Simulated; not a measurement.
# BNH (doublet): wave-function methods side by side at distance B1–H3 = 1.288 Å, 6-31G

Aim: climb from Hartree-Fock through coupled cluster and multireference methods for BNH (doublet) at one geometry and basis, and see what each rung misses.

Method: 6-31G, core rule «outside noble gas», up to 2 orbitals frozen; program: unnamed code, Gaussian basis.

The runs, in order: UHF; CCSD(T) on ROHF; CCSD(T) on UHF; BCCD(T) on ROHF; CISD as a restricted active space (open shells left free, so some higher excitations enter); CCSDT(Q) on ROHF; CCSDT(Q) on UHF; CISDTQ; CCSDTQ on ROHF; CASSCF and MRCISD+Q, 3 electrons in 3 orbitals; CASSCF and NEVPT2, 3 electrons in 3 orbitals; CASSCF and MRCISD+Q, 9 electrons in 9 orbitals; CASSCF and NEVPT2, 9 electrons in 9 orbitals; Full CI; Full CI in the symmetry of the determinant.

18 further runs of the same task are left out: 11 that didn't finish, 7 set aside as unsound or not needed. Runs told in other sessions of the task aren't counted.

## (1) What is computed

The geometry derives from a PBE0/def2-TZVP stationary point (not a proven minimum). One bond is set to the value named and the two fragments are kept rigid.

3 atoms, charge 0, spin multiplicity 2.

Atoms are counted from 1 here; the program's logs count them from 0.

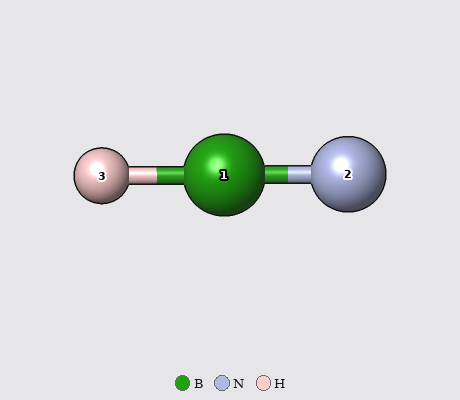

The geometry (boron green, nitrogen light blue, hydrogen pink); atoms are numbered from 1 in the order of the file.

Coordinates:

| atom | x (Å) | y (Å) | z (Å) |
| --- | --- | --- | --- |
| B1 | 0.0000 | 0.0000 | 0.0059 |
| N2 | 0.0000 | 0.0000 | -1.2998 |
| H3 | 0.0000 | 0.0000 | 1.2939 |

In the tables R marks a restricted open-shell determinant and U an unrestricted one; 'pair' is the active space of 3 electrons in 3 orbitals; 'valence' is the active space of 9 electrons in 9 orbitals; energies count from the table's Hartree-Fock row.

## (2) UHF

The input, in.yaml:

```yaml
crystal:
  periodic: [false, false, false]
  atoms:
    - {symbol: B, position_ang: [0.000000, 0.000000, 0.005887]}
    - {symbol: N, position_ang: [0.000000, 0.000000, -1.299775]}
    - {symbol: H, position_ang: [0.000000, 0.000000, 1.293887]}
basis:
  gaussian: {orbitals: 6-31G}
magnetization: {spin_polarized: true, initial_magnetization: 1}
hamiltonian: {xc: hf}
output: {orbitals: {seedname: orbitals}}
```

Launch:

```
$ dft run in.yaml --threads 1 --pin off --events-out ev --progress --plain --max-ram 2393MiB
```

Output:

```text
Functional definition: HF
  name "HF"
  cite "Fock, Z. Phys. 61, 126 (1930) doi:10.1007/BF01340294"
  parent pbe
  exchange = exact_x
  correlation = 0
290 factors; integrals over basis functions are off by at most 2.2e-4 eV
mean field evaluation 1: about -2163.9036 eV, gradient 1.7e1 eV
mean field evaluation 2: about -2163.9064 eV, gradient 1.7e1 eV
mean field evaluation 4: about -2165.6401 eV, gradient 1.5e0 eV
mean field evaluation 8: about -2165.6962 eV, gradient 1.6e-1 eV
mean field evaluation 16: about -2165.2383 eV, gradient 2.5e0 eV
mean field evaluation 32: about -2165.3900 eV, gradient 2.2e0 eV
mean field evaluation 64: about -2164.7508 eV, gradient 5.8e-1 eV
mean field -2165.69646687 eV, -79.5878771957 hartree, gradient 1.4e-5 eV, S^2 0.812949; 4 other end points of the search recorded, 0 dependent functions left out
reference -2165.69646687 eV, -79.5878771957 hartree; 7, 6 occupied and 13, 14 virtual orbitals, 290 factors
Total energy: -2165.69646687 eV, -79.5878771957 hartree
```

Run time: 0.21 s. Hardware: 1 thread of Intel Xeon at 2.80GHz, shared host.

From the report: ⟨S²⟩ of the determinant 0.813 (pure doublet: 0.75).

## (3) CCSD(T) on ROHF

Changes to in.yaml since step 2:

```diff
@@ -8,4 +8,4 @@
   gaussian: {orbitals: 6-31G}
-magnetization: {spin_polarized: true, initial_magnetization: 1}
-hamiltonian: {xc: hf}
-output: {orbitals: {seedname: orbitals}}
+magnetization: {spin_polarized: false, initial_magnetization: 1}
+correlation: {method: ccsd_t, electrons: outside_noble_gas}
+output: {forces: true}
```

Launched as before.

Output, shortened:

```text
Functional definition: HF
  name "HF"
  cite "Fock, Z. Phys. 61, 126 (1930) doi:10.1007/BF01340294"
  parent pbe
[...]
290 factors; integrals over basis functions are off by at most 2.2e-4 eV
[...]
mean field -2165.64604341 eV, -79.5860241678 hartree, gradient 2.8e-6 eV, S^2 0.750000; 6 other end points of the search recorded, 0 dependent functions left out
[...]
determinant -2165.64604341 eV, -79.5860241678 hartree, with singles and doubles -2169.94039432 eV, -79.7438386527 hartree
determinant -2164.49042195 eV, -79.5435558624 hartree, with singles and doubles -2169.32195317 eV, -79.7211113597 hartree
2 core orbitals not correlated: weight in the atoms' cores, before any rotation towards them, 1.000 or more for the frozen orbitals, at most 0.000 for the correlated occupied ones
reference -2165.64604341 eV, -79.5860241678 hartree; 5, 4 occupied and 13, 14 virtual orbitals, 290 factors
second order -3.81135396 eV of doubles, -0.01128633 eV of singles
cycle   1  -4.29481160 eV  change   -4.6e-4 eV  update   1.1e-3
[...]
cycle  10  -4.29565003 eV  change   -4.6e-7 eV  update   2.7e-7
perturbative correction -0.13331139 eV, -0.0048991033 hartree
[...]
Total energy: -2170.07500484 eV, -79.7487854981 hartree
Atom 0 at     0.000000     0.000000     0.005887 Å, force    -0.000000    -0.000000     4.797850 eV/Å
Atom 1 at     0.000000     0.000000    -1.299775 Å, force     0.000000     0.000000    -2.616591 eV/Å
Atom 2 at     0.000000     0.000000     1.293887 Å, force     0.000000     0.000000    -2.181259 eV/Å
Dipole moment:     0.000000     0.000000     0.521155 e Å
```

Run time: 0.87 s. Hardware: 1 thread of Intel Xeon at 2.80GHz, shared host.

From the report: correlation -4.4290 eV; T1 0.023; largest double amplitude 0.12.

## (4) CCSD(T) on UHF

Changes to in.yaml since step 3:

```diff
@@ -8,3 +8,3 @@
   gaussian: {orbitals: 6-31G}
-magnetization: {spin_polarized: false, initial_magnetization: 1}
+magnetization: {spin_polarized: true, initial_magnetization: 1}
 correlation: {method: ccsd_t, electrons: outside_noble_gas}
```

The command is unchanged.

Output, shortened:

```text
Functional definition: HF
  name "HF"
  cite "Fock, Z. Phys. 61, 126 (1930) doi:10.1007/BF01340294"
  parent pbe
[...]
290 factors; integrals over basis functions are off by at most 2.2e-4 eV
[...]
mean field -2165.69646687 eV, -79.5878771957 hartree, gradient 9.5e-6 eV, S^2 0.812949; 9 other end points of the search recorded, 0 dependent functions left out
determinant -2165.69646687 eV, -79.5878771957 hartree, with singles and doubles -2169.94455696 eV, -79.7439916270 hartree
determinant -2164.78418933 eV, -79.5543516143 hartree, with singles and doubles -2169.31880028 eV, -79.7209954931 hartree
2 core orbitals not correlated: weight in the atoms' cores, before any rotation towards them, 1.000 or more for the frozen orbitals, at most 0.000 for the correlated occupied ones
reference -2165.69646687 eV, -79.5878771957 hartree; 5, 4 occupied and 13, 14 virtual orbitals, 290 factors
second order -3.67415273 eV of doubles, -0.00000000 eV of singles
cycle   1  -4.24887419 eV  change   -7.8e-4 eV  update   1.7e-3
[...]
cycle  10  -4.25024151 eV  change    4.6e-7 eV  update   3.1e-7
perturbative correction -0.12584077 eV, -0.0046245631 hartree
[...]
Total energy: -2170.07254915 eV, -79.7486952534 hartree
Atom 0 at     0.000000     0.000000     0.005887 Å, force     0.000000     0.000000     4.733498 eV/Å
Atom 1 at     0.000000     0.000000    -1.299775 Å, force    -0.000000    -0.000000    -2.551751 eV/Å
Atom 2 at     0.000000     0.000000     1.293887 Å, force    -0.000000     0.000000    -2.181747 eV/Å
Dipole moment:    -0.000000     0.000000     0.523082 e Å
```

It took 0.87 s on 1 thread of Intel Xeon at 2.80GHz, shared host.

From the report: ⟨S²⟩ of the determinant 0.813 (pure doublet: 0.75); correlation -4.3761 eV; T1 0.035; largest double amplitude 0.12.

## (5) BCCD(T) on ROHF

Changes to in.yaml since step 4:

```diff
@@ -8,4 +8,3 @@
   gaussian: {orbitals: 6-31G}
-magnetization: {spin_polarized: true, initial_magnetization: 1}
-correlation: {method: ccsd_t, electrons: outside_noble_gas}
-output: {forces: true}
+magnetization: {spin_polarized: false, initial_magnetization: 1}
+correlation: {method: bccd_t, electrons: outside_noble_gas}
```

The command is unchanged.

Output, shortened:

```text
Functional definition: HF
  name "HF"
  cite "Fock, Z. Phys. 61, 126 (1930) doi:10.1007/BF01340294"
  parent pbe
[...]
290 factors; integrals over basis functions are off by at most 2.2e-4 eV
[...]
mean field -2165.64604341 eV, -79.5860241678 hartree, gradient 2.8e-6 eV, S^2 0.750000; 6 other end points of the search recorded, 0 dependent functions left out
[...]
determinant -2165.64604341 eV, -79.5860241678 hartree, with singles and doubles -2169.94039432 eV, -79.7438386527 hartree
determinant -2164.49042195 eV, -79.5435558624 hartree, with singles and doubles -2169.32195317 eV, -79.7211113597 hartree
2 core orbitals not correlated: weight in the atoms' cores, before any rotation towards them, 1.000 or more for the frozen orbitals, at most 0.000 for the correlated occupied ones
reference -2165.64604341 eV, -79.5860241678 hartree; 5, 4 occupied and 13, 14 virtual orbitals, 290 factors
second order -3.81135396 eV of doubles, -0.01128633 eV of singles
cycle   1  -4.27483085 eV  change    2.0e-2 eV  update   1.7e-2
[...]
cycle  10  -4.27183240 eV  change    4.6e-7 eV  update   6.5e-6
perturbative correction -0.15320393 eV, -0.0056301405 hartree
Total energy: -2170.07107974 eV, -79.7486412535 hartree
```

It took 0.69 s on 1 thread of Intel Xeon at 2.80GHz, shared host.

From the report: correlation -4.4250 eV; largest double amplitude 0.12.

## (6) CISD as a restricted active space (open shells left free, so some higher excitations enter)

Changes to in.yaml since step 5:

```diff
@@ -9,2 +9,2 @@
 magnetization: {spin_polarized: false, initial_magnetization: 1}
-correlation: {method: bccd_t, electrons: outside_noble_gas}
+correlation: {active_space: {ras: {orbitals: [4, 1, 13], electrons: 9, max_holes: 2, max_particles: 2}, fixed_orbitals: true}}
```

Launched as before.

Output:

```text
Functional definition: HF
  name "HF"
  cite "Fock, Z. Phys. 61, 126 (1930) doi:10.1007/BF01340294"
  parent pbe
  exchange = exact_x
  correlation = 0
290 factors; integrals over basis functions are off by at most 2.2e-4 eV
mean field evaluation 1: about -2163.9669 eV, gradient 2.2e1 eV
mean field evaluation 2: about -2163.9697 eV, gradient 2.2e1 eV
mean field evaluation 4: about -2165.5921 eV, gradient 2.4e0 eV
mean field evaluation 8: about -2165.6458 eV, gradient 9.8e-2 eV
mean field evaluation 16: about -2165.6460 eV, gradient 1.3e-2 eV
mean field evaluation 32: about -2164.4904 eV, gradient 9.2e-4 eV
mean field -2165.64604341 eV, -79.5860241678 hartree, gradient 2.8e-6 eV, S^2 0.750000; 6 other end points of the search recorded, 0 dependent functions left out
reference -2165.64604341 eV, -79.5860241678 hartree; 7, 6 occupied and 13, 14 virtual orbitals, 290 factors
state -2169.70576825 eV, -79.7352163037 hartree
Total energy: -2169.70576825 eV, -79.7352163037 hartree
```

Run time: 0.87 s. Hardware: 1 thread of Intel Xeon at 2.80GHz, shared host.

From the report: 2,264 determinants.

## (7) CCSDT(Q) on ROHF

Changes to in.yaml since step 6:

```diff
@@ -9,2 +9,2 @@
 magnetization: {spin_polarized: false, initial_magnetization: 1}
-correlation: {active_space: {ras: {orbitals: [4, 1, 13], electrons: 9, max_holes: 2, max_particles: 2}, fixed_orbitals: true}}
+correlation: {method: ccsdt_q, electrons: outside_noble_gas}
```

The command is unchanged.

Output, shortened:

```text
Functional definition: HF
  name "HF"
  cite "Fock, Z. Phys. 61, 126 (1930) doi:10.1007/BF01340294"
  parent pbe
[...]
447 factors; integrals over basis functions are off by at most 8.2e-8 eV
[...]
mean field -2165.64610031 eV, -79.5860262586 hartree, gradient 2.9e-6 eV, S^2 0.750000; 6 other end points of the search recorded, 0 dependent functions left out
[...]
determinant -2165.64610031 eV, -79.5860262586 hartree, with singles and doubles -2169.94045028 eV, -79.7438407093 hartree
determinant -2164.49049036 eV, -79.5435583763 hartree, with singles and doubles -2169.32201602 eV, -79.7211136696 hartree
2 core orbitals not correlated: weight in the atoms' cores, before any rotation towards them, 1.000 or more for the frozen orbitals, at most 0.000 for the correlated occupied ones
reference -2165.64610031 eV, -79.5860262586 hartree; 5, 4 occupied and 13, 14 virtual orbitals, 447 factors
second order -3.81137958 eV of doubles, -0.01128613 eV of singles
cycle   1  -4.01633528 eV  change   -1.9e-1 eV  update   8.7e-2
[...]
cycle  18  -4.45270244 eV  change    3.8e-7 eV  update   4.6e-7
perturbative correction -0.01277255 eV, -0.0004693824 hartree
Total energy: -2170.11157529 eV, -79.7501294374 hartree
```

It took 3.3 s on 1 thread of Intel Xeon at 2.80GHz, shared host.

From the report: correlation -4.4655 eV; T1 0.021; largest double amplitude 0.13.

## (8) CCSDT(Q) on UHF

Changes to in.yaml since step 7:

```diff
@@ -8,3 +8,3 @@
   gaussian: {orbitals: 6-31G}
-magnetization: {spin_polarized: false, initial_magnetization: 1}
+magnetization: {spin_polarized: true, initial_magnetization: 1}
 correlation: {method: ccsdt_q, electrons: outside_noble_gas}
```

Launched as before.

Output, shortened:

```text
Functional definition: HF
  name "HF"
  cite "Fock, Z. Phys. 61, 126 (1930) doi:10.1007/BF01340294"
  parent pbe
[...]
447 factors; integrals over basis functions are off by at most 8.2e-8 eV
[...]
mean field -2165.69652138 eV, -79.5878791988 hartree, gradient 9.5e-6 eV, S^2 0.812945; 9 other end points of the search recorded, 0 dependent functions left out
determinant -2165.69652138 eV, -79.5878791988 hartree, with singles and doubles -2169.94461216 eV, -79.7439936557 hartree
determinant -2164.78425396 eV, -79.5543539895 hartree, with singles and doubles -2169.31886403 eV, -79.7209978358 hartree
2 core orbitals not correlated: weight in the atoms' cores, before any rotation towards them, 1.000 or more for the frozen orbitals, at most 0.000 for the correlated occupied ones
reference -2165.69652138 eV, -79.5878791988 hartree; 5, 4 occupied and 13, 14 virtual orbitals, 447 factors
second order -3.67418612 eV of doubles, -0.00000000 eV of singles
cycle   1  -3.90442525 eV  change   -2.3e-1 eV  update   8.7e-2
[...]
cycle  19  -4.40276600 eV  change    5.5e-7 eV  update   3.0e-7
perturbative correction -0.01414601 eV, -0.0005198564 hartree
Total energy: -2170.11343339 eV, -79.7501977214 hartree
```

Wall time 3.5 s (1 thread of Intel Xeon at 2.80GHz, shared host).

From the report: ⟨S²⟩ of the determinant 0.813 (pure doublet: 0.75); correlation -4.4169 eV; T1 0.035; largest double amplitude 0.13.

## (9) CISDTQ

Changes to in.yaml since step 8:

```diff
@@ -8,3 +8,3 @@
   gaussian: {orbitals: 6-31G}
-magnetization: {spin_polarized: true, initial_magnetization: 1}
-correlation: {method: ccsdt_q, electrons: outside_noble_gas}
+magnetization: {spin_polarized: false, initial_magnetization: 1}
+correlation: {active_space: {ras: {orbitals: [4, 1, 13], electrons: 9, max_holes: 4, max_particles: 4}, fixed_orbitals: true}}
```

Same command.

Output:

```text
Functional definition: HF
  name "HF"
  cite "Fock, Z. Phys. 61, 126 (1930) doi:10.1007/BF01340294"
  parent pbe
  exchange = exact_x
  correlation = 0
290 factors; integrals over basis functions are off by at most 2.2e-4 eV
mean field evaluation 1: about -2163.9669 eV, gradient 2.2e1 eV
mean field evaluation 2: about -2163.9697 eV, gradient 2.2e1 eV
mean field evaluation 4: about -2165.5921 eV, gradient 2.4e0 eV
mean field evaluation 8: about -2165.6458 eV, gradient 9.8e-2 eV
mean field evaluation 16: about -2165.6460 eV, gradient 1.3e-2 eV
mean field evaluation 32: about -2164.4904 eV, gradient 9.2e-4 eV
mean field -2165.64604341 eV, -79.5860241678 hartree, gradient 2.8e-6 eV, S^2 0.750000; 6 other end points of the search recorded, 0 dependent functions left out
reference -2165.64604341 eV, -79.5860241678 hartree; 7, 6 occupied and 13, 14 virtual orbitals, 290 factors
state -2170.09408879 eV, -79.7494868203 hartree
Total energy: -2170.09408879 eV, -79.7494868203 hartree
```

Run time: 7 s. Hardware: 1 thread of Intel Xeon at 2.80GHz, shared host.

From the report: 257,642 determinants.

## (10) CCSDTQ on ROHF

Changes to in.yaml since step 9:

```diff
@@ -9,2 +9,2 @@
 magnetization: {spin_polarized: false, initial_magnetization: 1}
-correlation: {active_space: {ras: {orbitals: [4, 1, 13], electrons: 9, max_holes: 4, max_particles: 4}, fixed_orbitals: true}}
+correlation: {method: ccsdtq, electrons: outside_noble_gas}
```

Launched as before.

Output, shortened:

```text
Functional definition: HF
  name "HF"
  cite "Fock, Z. Phys. 61, 126 (1930) doi:10.1007/BF01340294"
  parent pbe
[...]
447 factors; integrals over basis functions are off by at most 8.2e-8 eV
[...]
mean field -2165.64610031 eV, -79.5860262586 hartree, gradient 2.9e-6 eV, S^2 0.750000; 6 other end points of the search recorded, 0 dependent functions left out
[...]
determinant -2165.64610031 eV, -79.5860262586 hartree, with singles and doubles -2169.94045028 eV, -79.7438407093 hartree
determinant -2164.49049036 eV, -79.5435583763 hartree, with singles and doubles -2169.32201602 eV, -79.7211136696 hartree
2 core orbitals not correlated: weight in the atoms' cores, before any rotation towards them, 1.000 or more for the frozen orbitals, at most 0.000 for the correlated occupied ones
reference -2165.64610031 eV, -79.5860262586 hartree; 5, 4 occupied and 13, 14 virtual orbitals, 447 factors
second order -3.81137958 eV of doubles, -0.01128613 eV of singles
cycle   1  -4.01633528 eV  change   -1.9e-1 eV  update   8.7e-2
[...]
cycle  19  -4.46533335 eV  change   -3.2e-7 eV  update   9.6e-7
Total energy: -2170.11143365 eV, -79.7501242323 hartree
```

It took 34 s on 1 thread of Intel Xeon at 2.80GHz, shared host; peak memory 0.32 GiB.

From the report: correlation -4.4653 eV; T1 0.021; largest double amplitude 0.13.

## (11) CASSCF and MRCISD+Q, 3 electrons in 3 orbitals

Changes to in.yaml since step 10:

```diff
@@ -9,2 +9,2 @@
 magnetization: {spin_polarized: false, initial_magnetization: 1}
-correlation: {method: ccsdtq, electrons: outside_noble_gas}
+correlation: {method: fic_mrcisd_q, electrons: outside_noble_gas, active_space: {window: {electrons: 3, orbitals: 3}}}
```

Same command.

Output, shortened:

```text
Functional definition: HF
  name "HF"
  cite "Fock, Z. Phys. 61, 126 (1930) doi:10.1007/BF01340294"
  parent pbe
[...]
290 factors; integrals over basis functions are off by at most 2.2e-4 eV
[...]
mean field -2165.64604341 eV, -79.5860241678 hartree, gradient 2.8e-6 eV, S^2 0.750000; 6 other end points of the search recorded, 0 dependent functions left out
reference -2165.64604341 eV, -79.5860241678 hartree; 7, 6 occupied and 13, 14 virtual orbitals, 290 factors
state -2166.42692671 eV, -79.6147210996 hartree
contracted CI cycle   1: correlation 0.00000000 eV, 0.0000000000 hartree, residual 1.47e1 eV
contracted CI cycle   2: correlation -3.19135629 eV, -0.1172801806 hartree, residual 3.01e0 eV
contracted CI cycle   3: correlation -3.36435070 eV, -0.1236376078 hartree, residual 8.32e-1 eV
contracted CI cycle   4: correlation -3.37891949 eV, -0.1241730011 hartree, residual 2.43e-1 eV
contracted CI cycle   5: correlation -3.38026867 eV, -0.1242225823 hartree, residual 9.24e-2 eV
contracted CI cycle   6: correlation -3.38045272 eV, -0.1242293462 hartree, residual 3.26e-2 eV
contracted CI cycle   7: correlation -3.38047539 eV, -0.1242301790 hartree, residual 9.32e-3 eV
contracted CI cycle   8: correlation -3.38047733 eV, -0.1242302505 hartree, residual 3.14e-3 eV
contracted CI cycle   9: correlation -3.38047754 eV, -0.1242302583 hartree, residual 1.17e-3 eV
state -2166.42692671 eV, -79.6147210996 hartree; corrected -2170.04238859 eV, -79.7475868732 hartree
Total energy: -2170.04238859 eV, -79.7475868732 hartree
```

Wall time 0.39 s (1 thread of Intel Xeon at 2.80GHz, shared host).

From the report: 5 determinants; active occupations 1.92, 1.00, 0.08.

## (12) CASSCF and NEVPT2, 3 electrons in 3 orbitals

Changes to in.yaml since step 11:

```diff
@@ -9,2 +9,2 @@
 magnetization: {spin_polarized: false, initial_magnetization: 1}
-correlation: {method: fic_mrcisd_q, electrons: outside_noble_gas, active_space: {window: {electrons: 3, orbitals: 3}}}
+correlation: {method: sc_nevpt2, electrons: outside_noble_gas, active_space: {window: {electrons: 3, orbitals: 3}}}
```

Launched as before.

Output:

```text
Functional definition: HF
  name "HF"
  cite "Fock, Z. Phys. 61, 126 (1930) doi:10.1007/BF01340294"
  parent pbe
  exchange = exact_x
  correlation = 0
290 factors; integrals over basis functions are off by at most 2.2e-4 eV
mean field evaluation 1: about -2163.9669 eV, gradient 2.2e1 eV
mean field evaluation 2: about -2163.9697 eV, gradient 2.2e1 eV
mean field evaluation 4: about -2165.5921 eV, gradient 2.4e0 eV
mean field evaluation 8: about -2165.6458 eV, gradient 9.8e-2 eV
mean field evaluation 16: about -2165.6460 eV, gradient 1.3e-2 eV
mean field evaluation 32: about -2164.4904 eV, gradient 9.2e-4 eV
mean field -2165.64604341 eV, -79.5860241678 hartree, gradient 2.8e-6 eV, S^2 0.750000; 6 other end points of the search recorded, 0 dependent functions left out
reference -2165.64604341 eV, -79.5860241678 hartree; 7, 6 occupied and 13, 14 virtual orbitals, 290 factors
state -2166.42692671 eV, -79.6147210996 hartree
state -2166.42692671 eV, -79.6147210996 hartree; corrected -2169.48344977 eV, -79.7270462504 hartree
Total energy: -2169.48344977 eV, -79.7270462504 hartree
```

Wall time 0.3 s (1 thread of Intel Xeon at 2.80GHz, shared host).

From the report: 5 determinants; active occupations 1.92, 1.00, 0.08.

[end of part 1 of 2]
